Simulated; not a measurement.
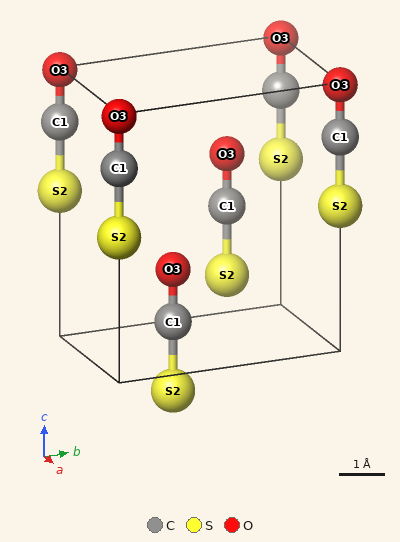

**Figure 1.** The structure (ball-and-stick view of the cell 3 times as large as that of the calculation, set on its symmetry axes, seen slightly off an axis; atoms are numbered from 1 in the order of the input). Near neighbours in the crystal (not all of them lie inside the picture): C has 1 O at 1.18 Å and 1 S at 1.56 Å; S has 1 C at 1.56 Å; O has 1 C at 1.18 Å.

## Run report: CSO, single-point calculation

The run: single-point calculation of CSO (R3m, 3 atoms in the cell). Method and program: DFT PBE, scalar-relativistic, plane waves, PAW, no spin polarisation.

The structure derives from a Materials Project entry. Figures and captions count atoms from 1; the log counts them from 0 in places.

Input
```yaml
crystal:
  lattice:
    - [3.2939890256, 1.9017854507, 2.0235195782]
    - [-3.2939890256, 1.9017854507, 2.0235195782]
    - [0.0, -3.8035709013, 2.0235195782]
  atoms:
    - { symbol: C, position: [0.797703, 0.797703, 0.797703] }
    - { symbol: S, position: [0.541004, 0.541004, 0.541004] }
    - { symbol: O, position: [0.991493, 0.991493, 0.991493] }
basis:
  ecutwfc: 420
  fft_grid_basis: typed
kpoints:
  mp_grid: { grid: [9, 9, 9] }
hamiltonian:
  xc: pbe
  pseudopotentials: { kind: paw }
scf:
  occupations: { method: gaussian, width: 0.05 }
  n_extra_bands: 6
output:
  forces: true
  stress: false
  eigenvalues: true
  bader: false
  write_density: false
  volumetric_format: npy
  band_densities:
    - { e_range: [-3.06, -2.45] }
    - { e_range: [2.45, 3.06] }
    - { e_range: [-7.18, -6.45] }
    - { e_range: [-8.92, -8.47] }
    - { e_range: [-15.86, -15.72] }
  dos:
    e_range: [-30, 8]
    de: 0.02
    method: { smearing: { sigma: 0.03, scheme: gaussian } }
    projected: { site_lists: { C: [C], O: [O], S: [S] } }
checkpoint:
  read: start.run
  write: ck
  compress: false
  write_wavefunctions: false
  write_every: 100000
```

Launch command:
```bash
dft run input.yaml --threads 1 --pin off --max-ram 2560MiB --backend cpu --events-out ev --progress --plain --runs-dir out
```

Log
```
scf.n_extra_bands = 6 over 8 filled bands (N_el = 16.0): the run solves 14 bands
Engine: dft, aarch64-unknown-linux-gnu
Pseudopotentials: kind: paw
Pseudopotential: C, paw, valence charge 4, recommended cutoff 420 eV (normal), C.paw
Pseudopotential: S, paw, valence charge 6, recommended cutoff 420 eV (normal), S.paw
Pseudopotential: O, paw, valence charge 6, recommended cutoff 420 eV (normal), O.paw
Functional definition: PBE
  parameter kappa = 0.804
  parameter beta = 0.06672455060314922
  exchange = pbe_x(kappa = kappa, mu = beta*pi^2/3)
  correlation = pbe_c(beta = beta)
Crystal: 3 atoms, lattice volume = 76.058 Å³
Basis set: ecut = 420 eV, 1453 PW (Γ), exchange–correlation on 60×60×60 points (8 copies of the dense FFT grid, shifted against one another)
Bands: 14, of which v1, the nominal top of the filled ones, is band 8 counted from 1 (7 counted from 0)
Symmetry: 6 space group operations
Space group: R3m (ITA 160), of the structure as read, at distance tolerance 4.2e-5 Å
k-points: 85 of 729 (time reversal used)
Non-local potential: C, projectors of the file, l = 0: 2, l = 1: 2, l = 2: 1
Non-local potential: S, projectors of the file, l = 0: 2, l = 1: 2, l = 2: 2
Non-local potential: O, projectors of the file, l = 0: 2, l = 1: 2, l = 2: 1
PAW form: soft (Blöchl's): semilocal exchange-correlation on the pseudo side does not see the compensation charge
PAW one-centre angular grid: C, 110 points (default); XC on 64 Gauss nodes
PAW one-centre angular grid: S, 110 points (default); XC on 64 Gauss nodes
PAW one-centre angular grid: O, 110 points (default); XC on 64 Gauss nodes
Initial density: read from a saved state, or passed on in memory by an earlier SCF of this step, an earlier step, the calling program or the single point that the run made first
Stability of the state it starts from, as read at its close in the unpolarized treatment: not read negative (Ritz values of 1 − χ₀K, real part plus size of imaginary part, from 1.0 to 1.4, by its mixing steps under the symmetry group of the SCF that read it)
Initial wavefunctions: pseudopotential atomic-orbital guess
Functional: x = pbe(κ = 0.804, μ = 0.2195149727645171), c = pbe(β = 0.06672455060314922)
iter 1 solved again at ethr=1.78e-6 eV; its pass at ethr=3.10e-3 eV (dr2=2.84e-4 eV) is discarded
SCF iter   1: F=—  HF=-1719.568021 eV  |F-HF|=—  |Δ(HF+E_count)|=         —  Δρ=7.31e-6  dr2=6.07e-8  ethr=1.78e-6  ⟨swp⟩=3.5  Hψ=11552  notcnv=0
eigensolver tolerance schedule: the retry pair's looser diagonalisation over-reported the residual by 4681.51 of it (diagonalisation noise at an unbounded share of the residual, at the tolerance the schedule requests for it); recorded, not acted on — ethr = c·dr2/N_el stays at c = 1.0e-1
preconditioner: auto → none  [insulator: Δε(μ)=4.916 eV  Ē_g=12.639 eV  σ=0.050 eV  W_gap=1.00  n_scr=12 (ndim 8)  ℏωp=15.9 eV  f_vac=0.197  D(μ)=0.00/eV (n_scr^D=0)  ε∞_Penn≈2.6]
SCF iter   2: F=—  HF=-1719.568021 eV  |F-HF|=—  |Δ(HF+E_count)|=   5.88e-7  Δρ=5.40e-6  dr2=3.53e-8  ethr=3.79e-10  ⟨swp⟩=7.2  Hψ=6167  notcnv=0
SCF iter   3: F=-1719.568021 eV  HF=-1719.568021 eV  |F-HF|=5.45e-9  |Δ(HF+E_count)|=   4.14e-9  Δρ=2.29e-6  dr2=2.72e-9  ethr=2.20e-10  ⟨swp⟩=2.4  Hψ=3900  notcnv=0
SCF 1 converged in 3 iterations: F = -1719.568021 eV  dr2 = 2.72e-9
  greatest PAW one-centre occupation: 0.884 electrons in one spin orbital (limit 2), on the O atom at site 2 (counted from 0), in its partial waves of l = 0
SCF converged after 3 iterations
Free energy (F): -1719.568021 eV
Harris-Foulkes:  -1719.568021 eV  (|F-HF|=5.45e-9)
Internal energy: -1719.568021 eV  (E = F + TS)
E sigma→0 (E₀):  -1719.568021 eV
Fermi energy:    0.699395 eV
--- Per-component energies (eV) ---
  E_band       = -136.106495
  E_kinetic    = 364.933219
  E_local      = -1041.220766  (includes V_loc(G=0)·N_el)
  E_nonlocal   = 105.462042
  E_hartree    = 358.581590
  E_xc         = -214.696850
  E_vxc        = -235.090039  (∫ρ·V_xc dr)
  E_paw        = -857.622559  (= ΣΔE_a)
  E_vpaw       = -47.355712  (= ΣTr[D̂ρ^β])
  E_aug_tail   = 0.002438  (compensation charges beyond the density's cutoff)
  E_ewald      = -435.007134
  E_smearing   = -0.000000  (= −TS)
  E_closure    = -0.000000  (closes the sum)
  Σ components = -1719.568021   (vs F -1719.568021, Δ=0.00e0)
--- Forces (eV/Å), atoms counted from 1 ---
  atom   1  C      0.00000000     0.00000000     0.95666311
  atom   2  S      0.00000000    -0.00000000    -0.31403338
  atom   3  O      0.00000000    -0.00000000    -0.64260287
  max |Σ_I F_I| component: 2.69e-5 eV/Å
--- Band table (eV; the first three rows and the last of 85) ---
  k-point 0: bands = ["-22.8300", "-15.1270", "-8.1889", "-5.8507", "-5.8507", "-5.8055", "-1.8881", "-1.8881", "3.2043", "3.2043", "3.9013", "6.8124", "9.9194", "9.9194"]
  k-point 1: bands = ["-22.8291", "-15.1260", "-8.1537", "-5.9175", "-5.8525", "-5.8248", "-1.9246", "-1.8729", "3.2176", "3.2402", "4.1181", "6.8043", "9.6581", "9.8984"]
  k-point 2: bands = ["-22.8266", "-15.1235", "-8.0560", "-6.0887", "-5.8764", "-5.8567", "-2.0137", "-1.8338", "3.2517", "3.3813", "4.6602", "6.7861", "9.1664", "9.5452"]
  k-point 84: bands = ["-22.8104", "-15.0520", "-7.8975", "-6.2555", "-6.1757", "-6.1695", "-2.2241", "-2.2026", "3.8988", "3.9199", "5.8468", "7.7833", "7.9059", "9.9787"]
--- Band densities, each state counted as filled ---
  window                                       electrons  max residual (eV)  cut levels
  e_range: [-3.06, -2.45]                       4.000000             2.4e-6           0
  e_range: [2.45, 3.06]                         3.528121             1.7e-4           0
  e_range: [-7.18, -6.45]                       6.000000             2.3e-6           0
  e_range: [-8.92, -8.47]                       2.000000             1.3e-6           0
  e_range: [-15.86, -15.72]                     2.000000             2.1e-6           0
```

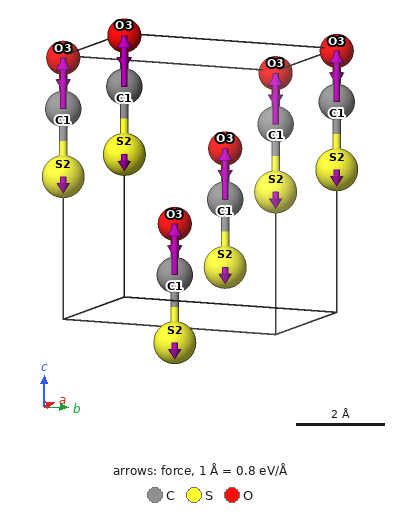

**Figure 2.** Forces on the atoms as pink arrows (ball-and-stick view of the cell 3 times as large as that of the calculation, set on its symmetry axes, seen at an oblique angle; atoms are numbered from 1 in the order of the input). The largest act on C1 (0.96 eV/Å); O3 (0.64 eV/Å); S2 (0.31 eV/Å). The geometry is not a stationary point of this energy.

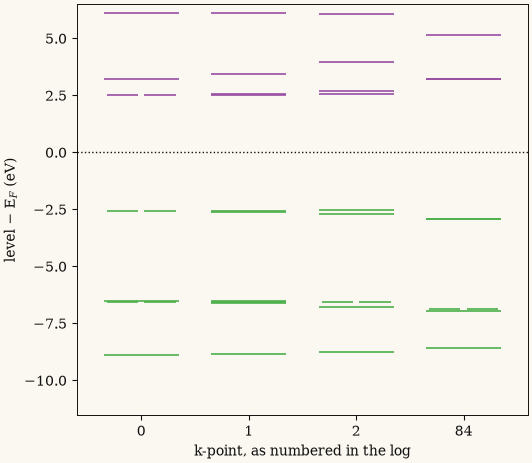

**Figure 3.** Kohn–Sham levels near the Fermi level (dotted) at the few k-points that the log prints; levels within 0.02 eV of each other stand side by side. Among these points the highest filled and lowest empty levels are 5.04 eV apart; the gap on the full mesh, 4.92 eV, has an edge at a point that isn't printed.

Results in brief

- outcome: converged
- space group (tolerance 0.01 Å): R3m (160)
- electrons treated: 16
- free energy: −1719.5680 eV
- Fermi energy: 0.699 eV
- gap on the k-point mesh: 4.92 eV
- largest force (length of the vector): 0.957 eV/Å
- hardware: 1 thread of Arm Neoverse N1, 98 GiB of memory available, shared host
- wall time: 18 s
- peak memory: 0.38 GiB
